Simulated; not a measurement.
# CH$_{9}$FSi$_{2}$: geometry relaxation (part 1 of 2)

- system: CH$_{9}$FSi$_{2}$
- method: RKS PBE0-D4/def2-TZVP

The geometry is a transition state displaced along its imaginary mode. The reaction was set up to form Si1–C7 and F2–H6 and to break Si1–F2 and H6–C7 (atoms counted from 1 in the order of the input); sticks are drawn by distance alone. Figures and captions count atoms from 1; the log counts them from 0 in places.

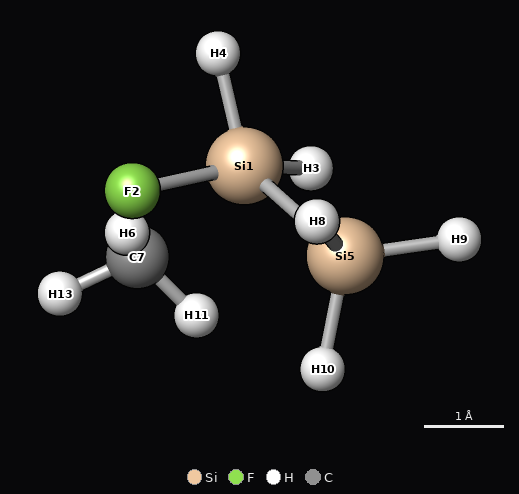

*The starting structure (ball-and-stick view, seen at a tilt; atoms are numbered from 1 in the order of the input).*

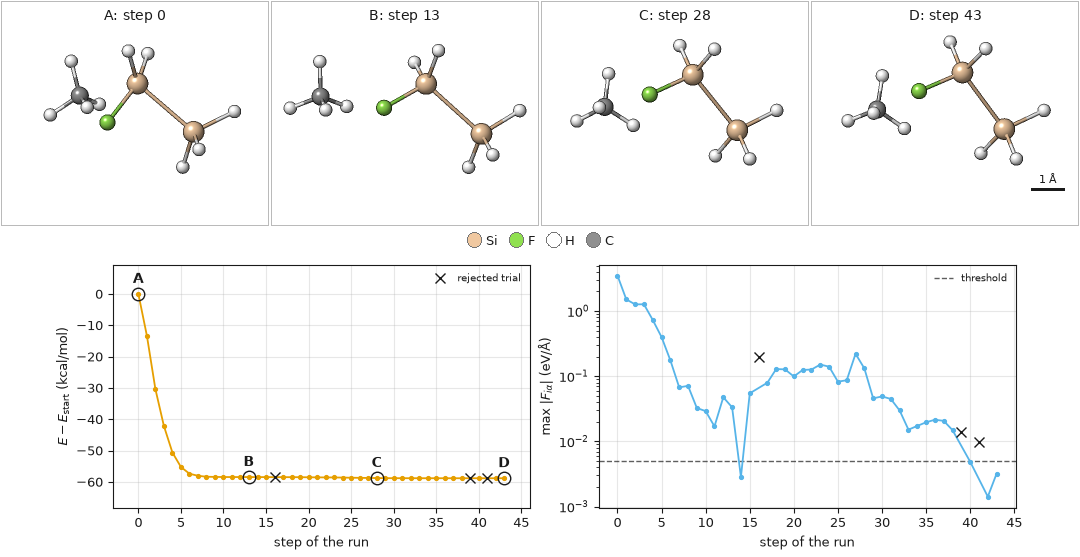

*Frames of the relaxation (ball-and-stick view, seen at a tilt) above the curves, on which the letters mark them (the first geometry is step 0 here and step 1 in the log).*

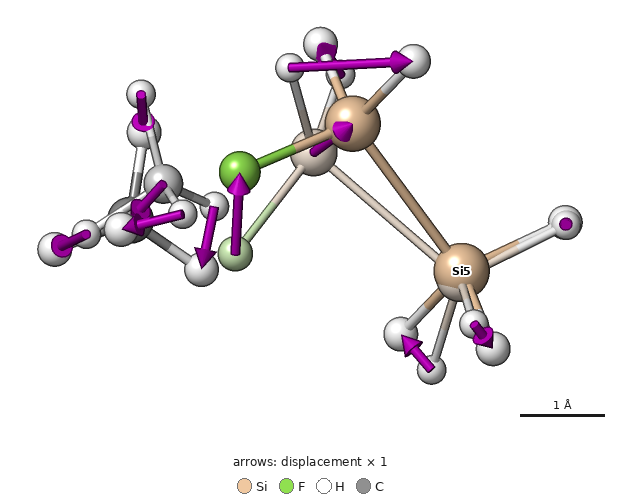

*Start (faint) and end (solid) with the displacements as pink arrows, at true length (ball-and-stick view, seen at a tilt). The two geometries are laid on each other by the best rigid fit.*

The largest move after the best rigid fit is that of H4, 1.70 Å. Largest moves by element: H 1.70 Å, F 1.09 Å, Si 1.00 Å, C 0.77 Å. Among the contacts that change: Si1–F2 1.824 → 1.608 Å, H6–C7 1.020 → 1.090 Å, Si1–H3 1.544 → 1.486 Å, Si1–Si5 2.305 → 2.342 Å. Among the angles that change: F2–Si1–H3 157.8° → 107.9°, F2–Si1–Si5 87.7° → 109.9°, H6–C7–H13 89.5° → 109.5°. After 43 geometry steps the energy has fallen by 58.8 kcal/mol. The largest force component goes from 3.5 to 0.0032 eV/Å. The line search rejected the trial steps at points 16, 39, 41 (counted from 0) and went back. (Atoms are counted from 1 in the order of the input.)

These pictures come from the run below.

Input file:
```yaml
crystal:
  periodic: [false, false, false]
  atoms:
    - {symbol: Si, position_ang: [-0.428390, -0.246846, 0.634416]}
    - {symbol: F, position_ang: [1.208516, 0.318185, 1.208152]}
    - {symbol: H, position_ang: [-1.453525, -1.044521, -0.200700]}
    - {symbol: H, position_ang: [-0.623694, -0.893334, 1.949266]}
    - {symbol: Si, position_ang: [-0.894180, 1.946267, 0.100334]}
    - {symbol: H, position_ang: [1.157249, -0.796487, 0.033963]}
    - {symbol: C, position_ang: [0.952368, -1.451910, -0.719733]}
    - {symbol: H, position_ang: [-0.447860, 2.814146, 1.209018]}
    - {symbol: H, position_ang: [-2.349652, 2.156023, -0.164197]}
    - {symbol: H, position_ang: [-0.146620, 2.290646, -1.139277]}
    - {symbol: H, position_ang: [0.479998, -1.099744, -1.637041]}
    - {symbol: H, position_ang: [0.515291, -2.409725, -0.389480]}
    - {symbol: H, position_ang: [2.030398, -1.582800, -0.884722]}
basis:
  gaussian: {orbitals: def2-TZVP}
hamiltonian: {xc: pbe0, dispersion: d4}
relax: {f_tol: 0.005, max_steps: 200}
```

Command:
```bash
dft run in.yaml --threads 8 --pin off --events-out ev --progress --plain --max-ram 19148MiB
```

The program's output:
```
Functional definition: PBE0
  name "PBE0"
  cite "Adamo & Barone, J. Chem. Phys. 110, 6158 (1999) doi:10.1063/1.478522"
  cite "Perdew, Burke & Ernzerhof, Phys. Rev. Lett. 77, 3865 (1996) doi:10.1103/PhysRevLett.77.3865"
  parent pbe
  parameter a = 0.25
  parameter kappa = 0.804
  parameter beta = 0.06672455060314922
  exchange = (1 - a)*pbe_x(kappa = kappa, mu = beta*pi^2/3) + a*exact_x
  correlation = pbe_c(beta = beta)
1268 factors; their error is unknown
mean field evaluation 1: about -19640.6773 eV, gradient 5.2e1 eV
mean field evaluation 2: about -19638.6851 eV, gradient 6.3e1 eV
mean field evaluation 4: about -19645.9160 eV, gradient 2.8e0 eV
mean field evaluation 8: about -19646.0024 eV, gradient 4.0e-2 eV
mean field -19646.00244871 eV, -721.9772734515 hartree, gradient 4.2e-5 eV, S^2 0.000000; 0 other end points of the search recorded, 0 dependent functions left out
the calculation of the forces begins
reference -19646.00248398 eV, -721.9772747474 hartree; 26, 26 occupied and 164, 164 virtual orbitals, 1268 factors
relax step   1: F+E_penalty+E_count = -19646.21817456 eV  Δ(F+E_penalty+E_count) = +0.000e0 eV  max|allowed force component| = 3.510e0 eV/Å  Δτ_max = 0.0000 Å  (26 SCF iters, accepted)
these checks for a lower state are left out or cut short: starts, cluster_reference, orbital_swaps, neighbouring_geometries, increment
1268 factors; their error is unknown
mean field evaluation 16: about -19646.3427 eV, gradient 7.1e0 eV
mean field -19646.58644744 eV, -721.9987350087 hartree, gradient 1.5e-5 eV, S^2 0.000000; 0 other end points of the search recorded, 0 dependent functions left out
[... from here on the field's lines of each further geometry are left out, up to the last ...]
relax step   2: F+E_penalty+E_count = -19646.79666353 eV  Δ(F+E_penalty+E_count) = -5.785e-1 eV  max|allowed force component| = 1.511e0 eV/Å  Δτ_max = 0.1890 Å  (29 SCF iters, accepted)
relax step   3: F+E_penalty+E_count = -19647.53557089 eV  Δ(F+E_penalty+E_count) = -7.389e-1 eV  max|allowed force component| = 1.268e0 eV/Å  Δτ_max = 0.1949 Å  (36 SCF iters, accepted)
relax step   4: F+E_penalty+E_count = -19648.04606875 eV  Δ(F+E_penalty+E_count) = -5.105e-1 eV  max|allowed force component| = 1.272e0 eV/Å  Δτ_max = 0.1928 Å  (28 SCF iters, accepted)
relax step   5: F+E_penalty+E_count = -19648.41305212 eV  Δ(F+E_penalty+E_count) = -3.670e-1 eV  max|allowed force component| = 7.311e-1 eV/Å  Δτ_max = 0.1997 Å  (28 SCF iters, accepted)
relax step   6: F+E_penalty+E_count = -19648.61305428 eV  Δ(F+E_penalty+E_count) = -2.000e-1 eV  max|allowed force component| = 3.993e-1 eV/Å  Δτ_max = 0.1994 Å  (27 SCF iters, accepted)
relax step   7: F+E_penalty+E_count = -19648.70592677 eV  Δ(F+E_penalty+E_count) = -9.287e-2 eV  max|allowed force component| = 1.752e-1 eV/Å  Δτ_max = 0.1994 Å  (29 SCF iters, accepted)
relax step   8: F+E_penalty+E_count = -19648.73486071 eV  Δ(F+E_penalty+E_count) = -2.893e-2 eV  max|allowed force component| = 6.745e-2 eV/Å  Δτ_max = 0.1335 Å  (29 SCF iters, accepted)
relax step   9: F+E_penalty+E_count = -19648.74785241 eV  Δ(F+E_penalty+E_count) = -1.299e-2 eV  max|allowed force component| = 7.129e-2 eV/Å  Δτ_max = 0.2000 Å  (29 SCF iters, accepted)
relax step  10: F+E_penalty+E_count = -19648.75042473 eV  Δ(F+E_penalty+E_count) = -2.572e-3 eV  max|allowed force component| = 3.258e-2 eV/Å  Δτ_max = 0.0531 Å  (28 SCF iters, accepted)
relax step  11: F+E_penalty+E_count = -19648.75206414 eV  Δ(F+E_penalty+E_count) = -1.639e-3 eV  max|allowed force component| = 2.916e-2 eV/Å  Δτ_max = 0.0511 Å  (28 SCF iters, accepted)
relax step  12: F+E_penalty+E_count = -19648.75236527 eV  Δ(F+E_penalty+E_count) = -3.011e-4 eV  max|allowed force component| = 1.701e-2 eV/Å  Δτ_max = 0.0224 Å  (28 SCF iters, accepted)
relax step  13: F+E_penalty+E_count = -19648.75242210 eV  Δ(F+E_penalty+E_count) = -5.683e-5 eV  max|allowed force component| = 4.759e-2 eV/Å  Δτ_max = 0.0338 Å  (27 SCF iters, accepted)
relax step  14: F+E_penalty+E_count = -19648.75260132 eV  Δ(F+E_penalty+E_count) = -1.792e-4 eV  max|allowed force component| = 3.339e-2 eV/Å  Δτ_max = 0.0092 Å  (29 SCF iters, accepted)
relax step  15: F+E_penalty+E_count = -19648.75278854 eV  Δ(F+E_penalty+E_count) = -1.872e-4 eV  max|allowed force component| = 2.836e-3 eV/Å  Δτ_max = 0.0166 Å  (28 SCF iters, accepted)
relax step  16: F+E_penalty+E_count = -19648.75321102 eV  Δ(F+E_penalty+E_count) = -4.225e-4 eV  max|allowed force component| = 5.470e-2 eV/Å  Δτ_max = 0.0661 Å  (28 SCF iters, accepted)
relax step  17: F+E_penalty+E_count = -19648.75250426 eV  Δ(F+E_penalty+E_count) = +7.068e-4 eV  max|allowed force component| = 2.001e-1 eV/Å  Δτ_max = 0.1470 Å  (27 SCF iters, rejected (line search))
relax step  18: F+E_penalty+E_count = -19648.75366564 eV  Δ(F+E_penalty+E_count) = -4.546e-4 eV  max|allowed force component| = 7.956e-2 eV/Å  Δτ_max = 0.0718 Å  (28 SCF iters, accepted)
relax step  19: F+E_penalty+E_count = -19648.75392831 eV  Δ(F+E_penalty+E_count) = -2.627e-4 eV  max|allowed force component| = 1.290e-1 eV/Å  Δτ_max = 0.0973 Å  (28 SCF iters, accepted)
relax step  20: F+E_penalty+E_count = -19648.75428672 eV  Δ(F+E_penalty+E_count) = -3.584e-4 eV  max|allowed force component| = 1.275e-1 eV/Å  Δτ_max = 0.0322 Å  (27 SCF iters, accepted)
relax step  21: F+E_penalty+E_count = -19648.75562625 eV  Δ(F+E_penalty+E_count) = -1.340e-3 eV  max|allowed force component| = 9.926e-2 eV/Å  Δτ_max = 0.0822 Å  (28 SCF iters, accepted)
relax step  22: F+E_penalty+E_count = -19648.75651788 eV  Δ(F+E_penalty+E_count) = -8.916e-4 eV  max|allowed force component| = 1.249e-1 eV/Å  Δτ_max = 0.0781 Å  (28 SCF iters, accepted)
relax step  23: F+E_penalty+E_count = -19648.75734698 eV  Δ(F+E_penalty+E_count) = -8.291e-4 eV  max|allowed force component| = 1.268e-1 eV/Å  Δτ_max = 0.0493 Å  (27 SCF iters, accepted)
relax step  24: F+E_penalty+E_count = -19648.75783160 eV  Δ(F+E_penalty+E_count) = -4.846e-4 eV  max|allowed force component| = 1.511e-1 eV/Å  Δτ_max = 0.1367 Å  (28 SCF iters, accepted)
relax step  25: F+E_penalty+E_count = -19648.75963047 eV  Δ(F+E_penalty+E_count) = -1.799e-3 eV  max|allowed force component| = 1.403e-1 eV/Å  Δτ_max = 0.0514 Å  (28 SCF iters, accepted)
relax step  26: F+E_penalty+E_count = -19648.76164849 eV  Δ(F+E_penalty+E_count) = -2.018e-3 eV  max|allowed force component| = 8.256e-2 eV/Å  Δτ_max = 0.0389 Å  (28 SCF iters, accepted)
relax step  27: F+E_penalty+E_count = -19648.76324208 eV  Δ(F+E_penalty+E_count) = -1.594e-3 eV  max|allowed force component| = 8.689e-2 eV/Å  Δτ_max = 0.0794 Å  (28 SCF iters, accepted)
relax step  28: F+E_penalty+E_count = -19648.76493650 eV  Δ(F+E_penalty+E_count) = -1.694e-3 eV  max|allowed force component| = 2.210e-1 eV/Å  Δτ_max = 0.1802 Å  (27 SCF iters, accepted)
relax step  29: F+E_penalty+E_count = -19648.76616721 eV  Δ(F+E_penalty+E_count) = -1.231e-3 eV  max|allowed force component| = 1.318e-1 eV/Å  Δτ_max = 0.0232 Å  (29 SCF iters, accepted)
relax step  30: F+E_penalty+E_count = -19648.76757145 eV  Δ(F+E_penalty+E_count) = -1.404e-3 eV  max|allowed force component| = 4.576e-2 eV/Å  Δτ_max = 0.0573 Å  (28 SCF iters, accepted)
relax step  31: F+E_penalty+E_count = -19648.76802617 eV  Δ(F+E_penalty+E_count) = -4.547e-4 eV  max|allowed force component| = 4.904e-2 eV/Å  Δτ_max = 0.0623 Å  (28 SCF iters, accepted)
relax step  32: F+E_penalty+E_count = -19648.76803161 eV  Δ(F+E_penalty+E_count) = -5.436e-6 eV  max|allowed force component| = 4.483e-2 eV/Å  Δτ_max = 0.0411 Å  (28 SCF iters, accepted)
relax step  33: F+E_penalty+E_count = -19648.76834054 eV  Δ(F+E_penalty+E_count) = -3.089e-4 eV  max|allowed force component| = 2.983e-2 eV/Å  Δτ_max = 0.0194 Å  (29 SCF iters, accepted)
relax step  34: F+E_penalty+E_count = -19648.76845486 eV  Δ(F+E_penalty+E_count) = -1.143e-4 eV  max|allowed force component| = 1.515e-2 eV/Å  Δτ_max = 0.0275 Å  (28 SCF iters, accepted)
relax step  35: F+E_penalty+E_count = -19648.76854279 eV  Δ(F+E_penalty+E_count) = -8.793e-5 eV  max|allowed force component| = 1.729e-2 eV/Å  Δτ_max = 0.0221 Å  (28 SCF iters, accepted)
relax step  36: F+E_penalty+E_count = -19648.76860441 eV  Δ(F+E_penalty+E_count) = -6.161e-5 eV  max|allowed force component| = 1.966e-2 eV/Å  Δτ_max = 0.0238 Å  (28 SCF iters, accepted)
relax step  37: F+E_penalty+E_count = -19648.76865181 eV  Δ(F+E_penalty+E_count) = -4.741e-5 eV  max|allowed force component| = 2.151e-2 eV/Å  Δτ_max = 0.0178 Å  (28 SCF iters, accepted)
relax step  38: F+E_penalty+E_count = -19648.76868710 eV  Δ(F+E_penalty+E_count) = -3.529e-5 eV  max|allowed force component| = 2.068e-2 eV/Å  Δτ_max = 0.0146 Å  (28 SCF iters, accepted)
relax step  39: F+E_penalty+E_count = -19648.76870782 eV  Δ(F+E_penalty+E_count) = -2.072e-5 eV  max|allowed force component| = 1.488e-2 eV/Å  Δτ_max = 0.0117 Å  (28 SCF iters, accepted)
relax step  40: F+E_penalty+E_count = -19648.76870705 eV  Δ(F+E_penalty+E_count) = +7.752e-7 eV  max|allowed force component| = 1.383e-2 eV/Å  Δτ_max = 0.0227 Å  (27 SCF iters, rejected (line search))
relax step  41: F+E_penalty+E_count = -19648.76874309 eV  Δ(F+E_penalty+E_count) = -3.527e-5 eV  max|allowed force component| = 4.876e-3 eV/Å  Δτ_max = 0.0111 Å  (28 SCF iters, accepted)
relax step  42: F+E_penalty+E_count = -19648.76873860 eV  Δ(F+E_penalty+E_count) = +4.488e-6 eV  max|allowed force component| = 9.922e-3 eV/Å  Δτ_max = 0.0105 Å  (28 SCF iters, rejected (line search))
relax step  43: F+E_penalty+E_count = -19648.76875055 eV  Δ(F+E_penalty+E_count) = -7.455e-6 eV  max|allowed force component| = 1.420e-3 eV/Å  Δτ_max = 0.0052 Å  (23 SCF iters, accepted)
the calculation of the forces begins
reference -19648.58647638 eV, -722.0722347166 hartree; 26, 26 occupied and 164, 164 virtual orbitals, 1268 factors
relax step  44: F+E_penalty+E_count = -19648.76875729 eV  Δ(F+E_penalty+E_count) = -6.744e-6 eV  max|allowed force component| = 3.215e-3 eV/Å  Δτ_max = 0.0119 Å  (28 SCF iters, accepted)
1268 factors; their error is unknown
mean field evaluation 320: about -19640.6232 eV, gradient 6.4e1 eV
mean field -19648.58643769 eV, -722.0722332949 hartree, gradient 2.6e-5 eV, S^2 0.000000; 1 other end points of the search recorded, 0 dependent functions left out
the calculation of the forces begins
reference -19648.58647638 eV, -722.0722347166 hartree; 26, 26 occupied and 164, 164 virtual orbitals, 1268 factors
Total energy: -19648.76879598 eV, -722.0789348383 hartree
Atom 0 at    -0.831865     0.081422     1.512472 Å, force     0.003215    -0.001133     0.001532 eV/Å
Atom 1 at     0.687289    -0.173253     1.972974 Å, force    -0.000338    -0.000670     0.000271 eV/Å
Atom 2 at    -1.325029    -1.159263     0.860873 Å, force    -0.000293     0.000110    -0.000816 eV/Å
Atom 3 at    -1.633922     0.331139     2.739099 Å, force    -0.000447     0.001154    -0.000248 eV/Å
Atom 4 at    -0.928596     1.915950     0.059393 Å, force    -0.002176     0.001497    -0.001592 eV/Å
Atom 5 at     1.752982    -1.256462    -0.304351 Å, force     0.000328     0.001034     0.002441 eV/Å
Atom 6 at     1.387324    -1.585934    -1.276435 Å, force    -0.000669    -0.001636     0.000126 eV/Å
Atom 7 at    -0.436796     3.144058     0.737855 Å, force     0.000141    -0.000780     0.000524 eV/Å
Atom 8 at    -2.350289     2.117835    -0.333399 Å, force    -0.000205     0.000551    -0.000360 eV/Å
Atom 9 at    -0.118676     1.674734    -1.162971 Å, force     0.000007    -0.001101     0.000798 eV/Å
Atom 10 at     1.023780    -0.727667    -1.841294 Å, force    -0.000109     0.002376    -0.001450 eV/Å
Atom 11 at     0.575866    -2.300042    -1.137251 Å, force    -0.000214    -0.000546     0.000068 eV/Å
Atom 12 at     2.197832    -2.062617    -1.826966 Å, force     0.000761    -0.000857    -0.001294 eV/Å
Dipole moment:    -0.219728     0.066382    -0.091919 e Å
```

Trajectory as extended XYZ (Å, eV, eV/Å), 17 of the 44 frames kept, from step=1 to step=44:
```
13
Properties=species:S:1:pos:R:3:forces:R:3 step=1 energy=-19646.21818
Si   -0.4284   -0.2468    0.6344    0.1661   0.6911   1.2769
F     1.2085    0.3182    1.2082   -1.1568  -0.1306  -0.2746
H    -1.4535   -1.0445   -0.2007    0.6816   0.1778   0.1042
H    -0.6237   -0.8933    1.9493   -0.2941  -0.0223   0.0861
Si   -0.8942    1.9463    0.1003   -0.3402   0.2100  -0.0022
H     1.1572   -0.7965    0.0340    0.6437   2.1794   2.2221
C     0.9524   -1.4519   -0.7197   -0.2181  -3.5096  -3.0561
H    -0.4479    2.8141    1.2090    0.0114   0.1719   0.0373
H    -2.3497    2.1560   -0.1642    0.0787   0.0249  -0.0042
H    -0.1466    2.2906   -1.1393    0.0365  -0.0080  -0.0222
H     0.4800   -1.0997   -1.6370    0.1325   0.1008   0.2270
H     0.5153   -2.4097   -0.3895    0.2972   0.4434  -0.2148
H     2.0304   -1.5828   -0.8847   -0.0386  -0.3288  -0.3795
```

Run time: the PBE0-D4/def2-TZVP run behind this (13 atoms in its input) took 42 s of wall time on 8 threads of Intel Xeon 6975P-C. The host was shared, so the time is rough. The program was a development build.
